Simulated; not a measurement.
# TaSeS: what a guessed cell relaxes into, part 2 of 3

Aim: relax a trial structure of TaSeS and see where it ends.

DFT PBE, scalar-relativistic, plane waves, PAW.

### 4 A loose first relaxation

Input file input.yaml:

```yaml
crystal:
  lattice:
    - [3.46253147, 0.0, 0.0]
    - [-1.73126573, 2.99864053, 0.0]
    - [0.0, 0.0, 18.0]
  atoms:
    - { symbol: Ta, position: [0.0, 0.0, 0.49683016] }
    - { symbol: Se, position: [0.66666667, 0.33333333, 0.59165124] }
    - { symbol: S, position: [0.66666667, 0.33333333, 0.40834876] }
  periodic: [true, true, false]
basis:
  ecutwfc: 420
kpoints:
  mp_grid: { grid: [6, 6, 1] }
hamiltonian:
  xc: pbe
scf:
  occupations: { method: gaussian, width: 0.1 }
  lower_state_search: "off"
output:
  forces: true
  stress: true
  eigenvalues: true
relax:
  adjacent_minimum: "off"
  f_tol: 0.04
  max_steps: 70
  cell: { stress_2d_tol: 0.16 }
```

The run is started by

```sh
$ dft run input.yaml --threads 1 --pin off --max-ram 2048MiB --backend cpu --events-out ev --progress --plain --runs-dir out
```

The log of the run:

```text
Warning: crystal.periodic: the lattice vector that does not repeat stood 0.000° off the slab's normal, 18.000 Å along it as the deck builds it. The run solves the slab on a vector along the normal, 30.399 Å long, with every atom where it was (on the deck's vector they left 14.70 Å outside them, and the widest stretch free of ions among them is 1.71 Å). A fractional position that the run reports is one of the run's cell, which starts as this one, and not of the deck's: it goes into a deck with that cell's vectors. The slab on that cell runs as it stands in a deck that lists each atom with its symbol and moment, types crystal.periodic and leaves out crystal.checkpoint, crystal.saddle_side, crystal.structure_sha256, crystal.space_group, crystal.setting, crystal.reduce_to_primitive, crystal.supercell, crystal.defects and each atom's wyckoff. Where those keys changed the vectors of the plane, lay the indices of each lattice_plane and lattice_line anew on these rows. Along the normal they count this vector already. An outside_sphere can name other atoms there (type this run's as sites). In the order of the run's atom list the slab is: crystal.lattice: [[3.46253147, 0.0, 0.0], [-1.73126573, 2.99864053, 0.0], [0.0, -0.0, 30.398889280000002]]; position: [0.0, 0.0, 0.2941865012773256]; position: [0.6666666699999999, 0.33333333, 0.3503326132052677]; position: [0.6666666699999999, 0.33333333, 0.24179428439959103];
Warning: the atoms were moved onto the symmetric positions of the space group found under crystal.symmetry.tolerance 1.0e-5 (fractional; no operation is sought that the atoms, as they stand in a round, miss by more than twice it, and no atom is moved by as much as it), and the run uses the moved positions. Before a round's move an operation carried an atom to 2.31e-8 Å from where it should land, the largest such distance. Atom 1 (counting from 0) moved farthest, by 2.00e-8 Å; the longest move in fractions of the cell, of whichever atom, is 4.7e-4 of the tolerance, in 1 round. To run the atoms as typed, lower crystal.symmetry.tolerance until the operations that they miss are no longer found, or set crystal.symmetry.detect: false (a key that needs symmetry detection or time reversal refuses this as the deck is read). The cell that the run holds for the slab and the positions used, fractions of it, in the order of the run's atom list, to be typed as slab_cell_height_set says: crystal.lattice: [[3.4625316521984266, -2.8867513018799493e-9, 0.0], [-1.7312658235992133, 2.9986403736549176, 0.0], [0.0, 0.0, 30.398889280000002]]; position: [-2.4671622953265837e-17, -7.40148680326169e-17, 0.2941865012773256]; position: [0.6666666666666666, 0.3333333333333333, 0.3503326132052677]; position: [0.6666666666666666, 0.3333333333333333, 0.24179428439959103]; The lattice was moved too: crystal.lattice misses the space group found at crystal.symmetry.tolerance 1.0e-5 in a digit that the deck types, which is why this is a warning: making the lattice exact moves one of its numbers by a whole unit of that number's last typed decimal, or more. The operation that it misses by the most changes a squared length by the fraction 1.84e-7. The run uses the lattice that is a stretch of the typed one, with no rotation, onto the one that keeps every operation to a double's rounding (on a very oblique basis the stretch itself rounds by more); the deck's lattice vector that moved farthest moved by 1.82e-7 Å. To run the lattice as typed, set crystal.symmetry.tolerance under 3.33e-9, the least fraction by which an operation that the lattice misses changes a squared length (the same key also sets how far an atom may lie from its image, so lowering it can lose operations that the atoms keep only within it), or set crystal.symmetry.detect: false, as for the atoms. crystal.lattice made exact, in Å and degrees: [[3.4625316521984266, -2.8867513018799493e-9, 0.0], [-1.7312658235992133, 2.9986403736549176, 0.0], [0.0, 0.0, 30.398889280000002]]. It is of the cell that the run set for the slab: pasted over the deck's crystal.lattice together with the atoms' positions on it (this notice's atoms.positions_frac where the atoms moved, else slab_cell_height_set's deck.positions_frac) it runs the same cell (given as lengths and angles, that cell in the form's own orientation, a rigid turn of the misfit's size from the one run here, for which a checkpoint.post_process_only pass over this run's state can be refused: where this run relaxes nothing, give such a pass this deck's own crystal.lattice, as typed; behind a relaxation, as crystal.lattice, the state's own cell, identity.cell in its checkpoint.json), and a matrix so pasted ends this notice, except on a very skew basis of the lattice, where the rounding of the pasted numbers themselves can read as a misfit: the cell is then moved again, and that move is told again. The lattice as run is in this notice's lattice.as_run_ang field (Run.prep()["deck_notices"] in Python, the deck_notice line of an events file, deck_notices of dft run --dry-run=json, or deck_notices in record.json in the deck's checkpoint.write directory).
Warning: RAYON_NUM_THREADS=1 ignored (pool sized by the plan → 1); use --threads N
crystal.periodic: the lattice vector that does not repeat stood 0.000° off the slab's normal, 18.000 Å along it as the deck builds it. The run solves the slab on a vector along the normal, 30.399 Å long, with every atom where it was (on the deck's vector they left 14.70 Å outside them, and the widest stretch free of ions among them is 1.71 Å). A fractional position that the run reports is one of the run's cell, which starts as this one, and not of the deck's: it goes into a deck with that cell's vectors. The slab on that cell runs as it stands in a deck that lists each atom with its symbol and moment, types crystal.periodic and leaves out crystal.checkpoint, crystal.saddle_side, crystal.structure_sha256, crystal.space_group, crystal.setting, crystal.reduce_to_primitive, crystal.supercell, crystal.defects and each atom's wyckoff. Where those keys changed the vectors of the plane, lay the indices of each lattice_plane and lattice_line anew on these rows. Along the normal they count this vector already. An outside_sphere can name other atoms there (type this run's as sites). In the order of the run's atom list the slab is: crystal.lattice: [[3.46253147, 0.0, 0.0], [-1.73126573, 2.99864053, 0.0], [0.0, -0.0, 30.398889280000002]]; position: [0.0, 0.0, 0.2941865012773256]; position: [0.6666666699999999, 0.33333333, 0.3503326132052677]; position: [0.6666666699999999, 0.33333333, 0.24179428439959103];
Engine: dft, x86_64-unknown-linux-gnu
Pseudopotentials: kind: paw
Pseudopotential: Ta, paw, valence charge 13, recommended cutoff 420 eV (normal), Ta.paw
Pseudopotential: Se, paw, valence charge 16, recommended cutoff 420 eV (normal), Se.paw
Pseudopotential: S, paw, valence charge 6, recommended cutoff 420 eV (normal), S.paw
Functional definition: PBE
  parameter kappa = 0.804
  parameter beta = 0.06672455060314922
  exchange = pbe_x(kappa = kappa, mu = beta*pi^2/3)
  correlation = pbe_c(beta = beta)
Crystal: 3 atoms, lattice volume = 315.628 Å³
Basis set: ecut = 420 eV, 6155 PW (Γ), exchange–correlation on 48×48×432 points (8 copies of the dense FFT grid, shifted against one another)
Bands: 22, of which v1, the nominal top of the filled ones, is band 18 counted from 1 (17 counted from 0)
Symmetry: 6 space group operations
Space group: P3m1 (ITA 156), of the structure as read, at distance tolerance 6.8e-5 Å
k-points: 7 of 36 (time reversal used)
Non-local potential: Ta, projectors of the file, l = 0: 3, l = 1: 2, l = 2: 2, l = 3: 1
Non-local potential: Se, projectors of the file, l = 0: 2, l = 1: 2, l = 2: 3, l = 3: 1
Non-local potential: S, projectors of the file, l = 0: 2, l = 1: 2, l = 2: 2
PAW form: soft (Blöchl's): semilocal exchange-correlation on the pseudo side does not see the compensation charge
PAW one-centre angular grid: Ta, 590 points (default); XC on 64 Gauss nodes
PAW one-centre angular grid: Se, 590 points (default); XC on 64 Gauss nodes
PAW one-centre angular grid: S, 110 points (default); XC on 64 Gauss nodes
Initial density: superposition of atomic densities (neutral atoms: chi_scale 0, normalization atom), corrected by the library's trained network
Initial wavefunctions: pseudopotential atomic-orbital guess
Functional: x = pbe(κ = 0.804, μ = 0.2195149727645171), c = pbe(β = 0.06672455060314922)
SCF iter   1: F=—  HF=-16306.119085 eV  |F-HF|=—  |Δ(HF+E_count)|=         —  Δρ=2.03e-3  dr2=8.01e-2  ethr=1.77e-3  ⟨swp⟩=12.6  Hψ=1109  notcnv=0
preconditioner: auto → LDOS  [insulator: Δε(μ)=0.101 eV  Ē_g=8.123 eV  σ=0.100 eV  W_gap=0.51  n_scr=18 (ndim 8)  ℏωp=8.6 eV  f_vac=0.769  D(μ)=4.57/eV (n_scr^D=14)  ε∞_Penn≈2.1  β→1.0]
SCF iter   2: F=—  HF=-16306.122349 eV  |F-HF|=—  |Δ(HF+E_count)|=   3.26e-3  Δρ=1.12e-3  dr2=6.90e-3  ethr=2.29e-4  ⟨swp⟩=2.7  Hψ=302  notcnv=0  defer=2
SCF iter   3: F=—  HF=-16306.121516 eV  |F-HF|=—  |Δ(HF+E_count)|=   8.33e-4  Δρ=5.31e-4  dr2=5.95e-3  ethr=1.97e-5  ⟨swp⟩=2.9  Hψ=289  notcnv=0  defer=2
SCF iter   4: F=—  HF=-16306.121224 eV  |F-HF|=—  |Δ(HF+E_count)|=   2.92e-4  Δρ=2.36e-4  dr2=1.36e-3  ethr=1.70e-5  ⟨swp⟩=1.6  Hψ=170  notcnv=0  defer=2
SCF iter   5: F=—  HF=-16306.121213 eV  |F-HF|=—  |Δ(HF+E_count)|=   1.13e-5  Δρ=6.68e-5  dr2=1.84e-5  ethr=3.90e-6  ⟨swp⟩=2.9  Hψ=211  notcnv=0  defer=2
SCF iter   6: F=—  HF=-16306.121294 eV  |F-HF|=—  |Δ(HF+E_count)|=   8.10e-5  Δρ=2.43e-5  dr2=3.83e-6  ethr=5.26e-8  ⟨swp⟩=3.1  Hψ=322  notcnv=0  defer=2
SCF iter   7: F=—  HF=-16306.121297 eV  |F-HF|=—  |Δ(HF+E_count)|=   2.80e-6  Δρ=1.28e-5  dr2=8.42e-7  ethr=1.10e-8  ⟨swp⟩=3.7  Hψ=281  notcnv=0  defer=2
SCF iter   8: F=—  HF=-16306.121297 eV  |F-HF|=—  |Δ(HF+E_count)|=   7.75e-7  Δρ=5.10e-6  dr2=1.98e-7  ethr=2.41e-9  ⟨swp⟩=3.3  Hψ=319  notcnv=0  defer=1
SCF iter   9: F=-16306.121298 eV  HF=-16306.121297 eV  |F-HF|=6.20e-8  |Δ(HF+E_count)|=   1.44e-7  Δρ=1.50e-6  dr2=1.71e-8  ethr=2.86e-10  ⟨swp⟩=11.6  Hψ=867  notcnv=0
SCF 1 converged in 9 iterations: F = -16306.121298 eV  dr2 = 1.71e-8
relax step   1: F+E_penalty+E_count = -16306.12129756 eV  Δ(F+E_penalty+E_count) = +0.000e0 eV  max|allowed force component| = 1.202e0 eV/Å  Δτ_max = 0.0000 Å  P = -3.411 N/m  Ω = 315.628 Å³  fix = [c, alpha, beta]  reactions: c -0.000 N/m  (9 SCF iters, dr2 threshold 1.00e-7 eV, accepted)
[... 20 lines left out ...]
relax step   2: F+E_penalty+E_count = -16306.15026112 eV  Δ(F+E_penalty+E_count) = -2.896e-2 eV  max|allowed force component| = 1.176e0 eV/Å  Δτ_max = 0.1146 Å  P = +1.584 N/m  Ω = 306.027 Å³  energy of the carried Pulay correction = +2.785e-4 eV  fix = [c, alpha, beta]  reactions: c +0.000 N/m  (11 SCF iters, dr2 threshold 3.00e-7 eV, accepted)
[... 13 lines left out ...]
relax step   3: F+E_penalty+E_count = -16306.20721977 eV  Δ(F+E_penalty+E_count) = -5.696e-2 eV  max|allowed force component| = 2.180e-1 eV/Å  Δτ_max = 0.0779 Å  P = +0.218 N/m  Ω = 303.125 Å³  energy of the carried Pulay correction = +3.644e-4 eV  fix = [c, alpha, beta]  reactions: c +0.000 N/m  (8 SCF iters, dr2 threshold 3.00e-7 eV, accepted)
[... 10 lines left out ...]
relax step   4: F+E_penalty+E_count = -16306.20977878 eV  Δ(F+E_penalty+E_count) = -2.559e-3 eV  max|allowed force component| = 1.092e-2 eV/Å  Δτ_max = 0.0156 Å  P = -0.205 N/m  Ω = 305.876 Å³  energy of the carried Pulay correction = +2.830e-4 eV  fix = [c, alpha, beta]  reactions: c -0.000 N/m  (6 SCF iters, dr2 threshold 3.00e-7 eV, accepted)
[... 10 lines left out ...]
relax step   5: F+E_penalty+E_count = -16306.20996375 eV  Δ(F+E_penalty+E_count) = -1.850e-4 eV  max|allowed force component| = 1.129e-2 eV/Å  Δτ_max = 0.0008 Å  P = +0.018 N/m  Ω = 305.023 Å³  energy of the carried Pulay correction = +3.082e-4 eV  fix = [c, alpha, beta]  reactions: c +0.000 N/m  (6 SCF iters, dr2 threshold 5.96e-8 eV, accepted)
[... 10 lines left out ...]
relax step   6: F+E_penalty+E_count = -16306.20968474 eV  Δ(F+E_penalty+E_count) = +2.790e-4 eV  max|allowed force component| = 1.125e-2 eV/Å  Δτ_max = 0.0000 Å  P = +0.015 N/m  Ω = 305.023 Å³  fix = [c, alpha, beta]  reactions: c +0.000 N/m  stress off target by 1.52e-2 N/m on what of the cell is left free  SCF on the basis re-selected at this cell (its energy is not comparable with the rows above)  (6 SCF iters)
basis re-selected at this cell: Δ(F+E_penalty+E_count) = +2.790e-4 eV, ΔP = -0.002 N/m vs the last step (what re-selecting the basis moved, of the pressure what is left beyond the Pulay correction that the steps carried, after the strain that the cell walked since its last selection, with what the two solves' SCF thresholds leave and, on support functions, any second-order correction that the steps lacked; it is no measure of the basis error at this ecutwfc). This SCF's stress stands 1.52e-2 N/m from its target on what of the cell is left free (relax.cell.stress_2d_tol is 1.60e-1 N/m) and its largest allowed force component is 1.12e-2 eV/Å (relax.f_tol is 4.00e-2 eV/Å): within both
SCF converged after 6 iterations
Free energy (F): -16306.209685 eV
Harris-Foulkes:  -16306.209685 eV  (|F-HF|=9.02e-10)
Internal energy: -16306.185541 eV  (E = F + TS)
E sigma→0 (E₀):  -16306.197613 eV
Entropy (-TS):   -0.024144 eV (-8.048 meV/atom)
Fermi energy:    -5.570203 eV
--- Per-component energies (eV) ---
  E_band       = -1097.207887
  E_kinetic    = 591.008288
  E_local      = -70513.367465  (includes V_loc(G=0)·N_el)
  E_nonlocal   = -553.271321
  E_hartree    = 34833.575614
  E_xc         = -419.957816
  E_vxc        = -389.862071  (∫ρ·V_xc dr)
  E_paw        = -10908.046116  (= ΣΔE_a)
  E_vpaw       = 101.134773  (= ΣTr[D̂ρ^β])
  E_aug_tail   = -0.000430  (compensation charges beyond the density's cutoff)
  E_ewald      = 30663.873705
  E_smearing   = -0.024144  (= −TS)
  E_closure    = -0.000000  (closes the sum)
  Σ components = -16306.209685   (vs F -16306.209685, Δ=0.00e0)
--- Forces (eV/Å), atoms counted from 1 ---
  atom   1  Ta     0.00000000     0.00000000    -0.01124891
  atom   2  Se     0.00000000     0.00000000     0.01115142
  atom   3  S      0.00000000     0.00000000     0.00009845
  max |Σ_I F_I| component: 9.54e-7 eV/Å
--- 2D stress c σ (N/m, compression-positive) ---
        0.015226      -0.000000       0.000000
        0.000000       0.015226       0.000000
        0.000000       0.000000       0.000000
  P = ½ c Tr σ = 0.0152 N/m
--- Band table (eV; the first three rows and the last of 7) ---
  k-point 0: bands = ["-73.6721", "-52.6755", "-52.6755", "-52.6438", "-52.6438", "-52.6309", "-40.1707", "-40.0859", "-40.0859", "-19.6371", "-18.2913", "-11.1022", "-8.0533", "-8.0533", "-7.2531", "-6.5068", "-6.5068", "-4.6813", "-2.4104", "-2.4104", "-2.2908", "-2.2908"]
  k-point 1: bands = ["-73.6696", "-52.6754", "-52.6747", "-52.6440", "-52.6439", "-52.6306", "-40.1590", "-40.1464", "-40.0999", "-19.2912", "-18.1611", "-10.6722", "-9.0096", "-7.9269", "-7.9109", "-6.8556", "-6.7173", "-5.1061", "-2.8960", "-2.5399", "-2.3792", "-1.7461"]
  k-point 2: bands = ["-73.6646", "-52.6754", "-52.6733", "-52.6445", "-52.6441", "-52.6299", "-40.2654", "-40.1351", "-40.1277", "-18.4990", "-17.8678", "-10.6085", "-9.6107", "-9.3045", "-8.2000", "-7.0697", "-6.7808", "-5.9663", "-2.5925", "-2.5790", "-1.6747", "-0.8700"]
  k-point 6: bands = ["-73.6609", "-52.6740", "-52.6736", "-52.6447", "-52.6444", "-52.6294", "-40.2663", "-40.2367", "-40.1173", "-17.8203", "-17.5652", "-10.3949", "-10.2380", "-9.4263", "-9.0423", "-8.3703", "-7.3483", "-4.9801", "-3.4131", "-1.6547", "-1.2421", "-0.1389"]
--- Relaxed structure (5 steps of the walk, 5 accepted, 1 SCFs on fresh bases) ---
  F+E_penalty+E_count = -16306.20968474 eV   max|allowed force component| = 1.125e-2 eV/Å   (the final SCF, on the basis selected at the relaxed cell)
  cell:  # Å, volume = 305.0228 Å³
    - [3.4038622644365546, -2.837837977378025e-9, -1.5579960087864623e-82]
    - [-1.7019311297606374, 2.9478311934042, -5.114266364003017e-82]
    - [-1.367824271358647e-81, -5.974330655273819e-81, 30.398889280000002]
  atoms:
    - { symbol: Ta, position: [-2.5308455820716054e-17, -7.465170090006714e-17, 0.29305485186062236] }
    - { symbol: Se, position: [0.6666666666666667, 0.3333333333333333, 0.3498757080656055] }
    - { symbol: S, position: [0.6666666666666667, 0.3333333333333333, 0.24338283895595678] }
```

Run time: 32 s. Hardware: 1 thread of AMD EPYC 7R43 (Zen 3), shared host; peak memory 0.54 GiB.

The steps of the relaxation:

```tsv
step	energy from step 1 (eV/cell)	largest force component (eV/Å)	area (Å²)
1	0.0000	1.2019	10.383
2	-0.0290	1.1755	10.067
3	-0.0859	0.2180	9.972
4	-0.0885	0.0109	10.062
5	-0.0887	0.0113	10.034
6	-0.0884	0.0112	10.034
```

Step 1 is the start. The plane-wave basis is chosen anew at step 6, where the geometry repeats and the energy can jump. The program itself set the box along c to 30.4 Å, to cut off the images.

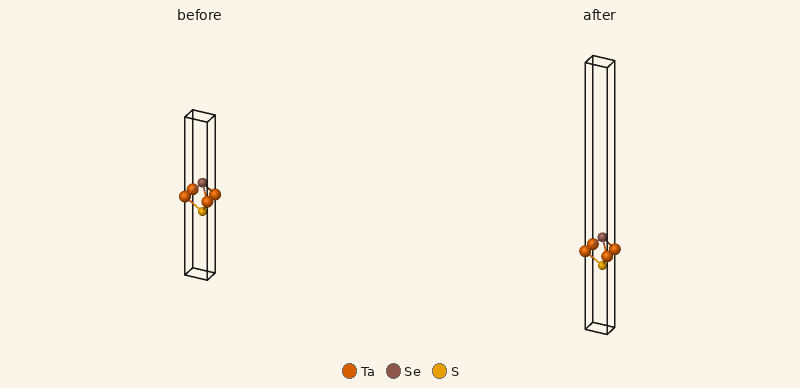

The sheet before (left) and after (right) the relaxation, at one scale.

```tsv
	before	after
a (Å)	3.463	3.404
b (Å)	3.463	3.404
γ (°)	120.0	120.0
area (Å²/atom)	3.46	3.34
thickness between outermost nuclei (Å)	3.30	3.24
shortest distance (Å)	2.556	2.478
layer group	p3m1 (No. 69)	p3m1 (No. 69)
```

(Part 2 of 3 ends here.)
